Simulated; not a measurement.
**Run report: CH7B2Ga, single-point calculation**

- system: CH7B2Ga
- method: UKS r2SCANh-d3bj/6-31G*

Some settings of this run were made unusual or wrong on purpose. The geometry comes from this level: PBE0-D4/def2-TZVP. Figures and captions count atoms from 1; the log counts them from 0 in places.

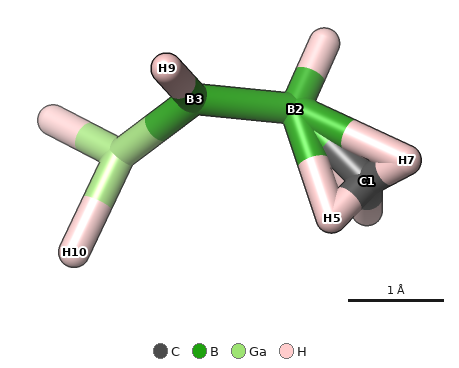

The input geometry (stick view, seen at a tilt; atoms are numbered from 1 in the order of the input). Sticks mark near contacts.

Input file:
```yaml
crystal:
  periodic: [false, false, false]
  atoms:
    - {symbol: C, position_ang: [-0.992383, 0.834217, 0.259756]}
    - {symbol: B, position_ang: [-0.564962, -0.192555, 0.262215]}
    - {symbol: B, position_ang: [0.483098, -0.520675, 0.406525]}
    - {symbol: Ga, position_ang: [1.124064, -0.606547, -0.608803]}
    - {symbol: H, position_ang: [-0.489388, 1.124964, 0.198730]}
    - {symbol: H, position_ang: [-1.125016, 0.810857, -0.452582]}
    - {symbol: H, position_ang: [-1.327100, 0.932300, 0.694660]}
    - {symbol: H, position_ang: [-1.119411, -0.814810, 0.350789]}
    - {symbol: H, position_ang: [0.930548, -0.540860, 1.210667]}
    - {symbol: H, position_ang: [1.883497, 0.180949, -0.989570]}
    - {symbol: H, position_ang: [1.496109, -1.429238, -1.069332]}
basis:
  gaussian: {orbitals: "6-31G*", point_charges: [{charge: 1.00, position_ang: [5.995, 0.897, -0.594]}]}
magnetization: {spin_polarized: true, initial_magnetization: 0}
hamiltonian: {xc: {name: r2SCANh}, dispersion: d3bj, pseudopotentials: {relativity: scalar}}
output: {forces: true}
```

Machine: 4 threads of Arm Neoverse V1, 23 GiB of memory available, shared host.

Run as:
```bash
dft run in.yaml --threads 4 --pin off --events-out ev --progress --plain --max-ram 10444MiB
```

The program's output:
```
Warning: the engine holds no damping parameters fitted to this dispersion correction and functional, so the run takes those fitted to r2scanh beside the three-body term, which d3bj leaves out (hamiltonian.dispersion, under Limitations)
Functional definition: r2SCANh
  name "r2SCANh"
  cite "Bursch, Neugebauer, Ehlert & Grimme, J. Chem. Phys. 156, 134105 (2022) doi:10.1063/5.0086040"
  cite "Furness, Kaplan, Ning, Perdew & Sun, J. Phys. Chem. Lett. 11, 8208 (2020) doi:10.1021/acs.jpclett.0c02405"
  cite "Furness, Kaplan, Ning, Perdew & Sun, J. Phys. Chem. Lett. 11, 9248 (2020) doi:10.1021/acs.jpclett.0c03077"
  parent r2scan
  parameter a = 0.1
  parameter k0 = 0.174
  parameter k1 = 0.065
  parameter a1 = 4.9479
  exchange = (1 - a)*r2scan_x(k0 = k0, k1 = k1, a1 = a1) + a*exact_x
  correlation = r2scan_c
955 factors; integrals over basis functions are off by at most 5.2e-4 eV
mean field evaluation 1: about -55179.5743 eV, gradient 8.4e1 eV
mean field evaluation 2: about -55043.6378 eV, gradient 1.5e2 eV
mean field evaluation 4: about -55206.5061 eV, gradient 1.4e1 eV
mean field evaluation 8: about -55207.5570 eV, gradient 4.7e-1 eV
mean field evaluation 16: about -55207.7175 eV, gradient 6.7e-5 eV
mean field -55207.71753299 eV, -2028.8461982025 hartree, gradient 6.9e-5 eV, S^2 0.000000; 0 other end points of the search recorded, 0 dependent functions left out
the calculation of the forces begins
reference -55207.71755287 eV, -2028.8461989330 hartree; 27, 27 occupied and 67, 67 virtual orbitals, 955 factors
Total energy: -55207.78392453 eV, -2028.8486380464 hartree
Relativity: scalar
Atom 0 at    -0.992383     0.834217     0.259756 Å, force   -14.913923   -35.000141   -43.487338 eV/Å
Atom 1 at    -0.564962    -0.192555     0.262215 Å, force    -5.800499    -7.588625    -2.532463 eV/Å
Atom 2 at     0.483098    -0.520675     0.406525 Å, force    -5.885852    -6.374161    43.899762 eV/Å
Atom 3 at     1.124064    -0.606547    -0.608803 Å, force    16.411290     8.186438   -33.716547 eV/Å
Atom 4 at    -0.489388     1.124964     0.198730 Å, force    80.950265    51.085558    -7.190398 eV/Å
Atom 5 at    -1.125016     0.810857    -0.452582 Å, force   -11.133145     0.398688   -38.132357 eV/Å
Atom 6 at    -1.327100     0.932300     0.694660 Å, force   -70.290564    21.372762    86.784666 eV/Å
Atom 7 at    -1.119411    -0.814810     0.350789 Å, force   -14.622791   -17.749968     2.330923 eV/Å
Atom 8 at     0.930548    -0.540860     1.210667 Å, force     5.617361    -0.341062    11.813917 eV/Å
Atom 9 at     1.883497     0.180949    -0.989570 Å, force     9.333433    10.504812    -5.168414 eV/Å
Atom 10 at     1.496109    -1.429238    -1.069332 Å, force    10.383830   -24.483306   -14.587159 eV/Å
Dipole moment:    -0.261653     0.032409    -0.009207 e Å
```

What the run reported:

| quantity | value |
| --- | --- |
| outcome | converged |
| total energy | −55207.7839 eV |
| mean-field energy | −55207.7176 eV |
| dispersion energy | −0.0664 eV |
| SCF solution under orbital rotations | stable |
| largest force (length of the vector) | 113.706 eV/Å |
| dipole moment | 1.27 D |
| wall time | 4.7 s (CPU time 17 s) |
| peak memory | 0.33 GiB |

Diagnosis:

This input holds a deliberate fault: squeeze. The program still converged, but the numbers can't be taken as results for the intended system. Warnings of the run: the dispersion correction has no parameters fitted for this combination and takes those fitted for R2SCANH with other terms.
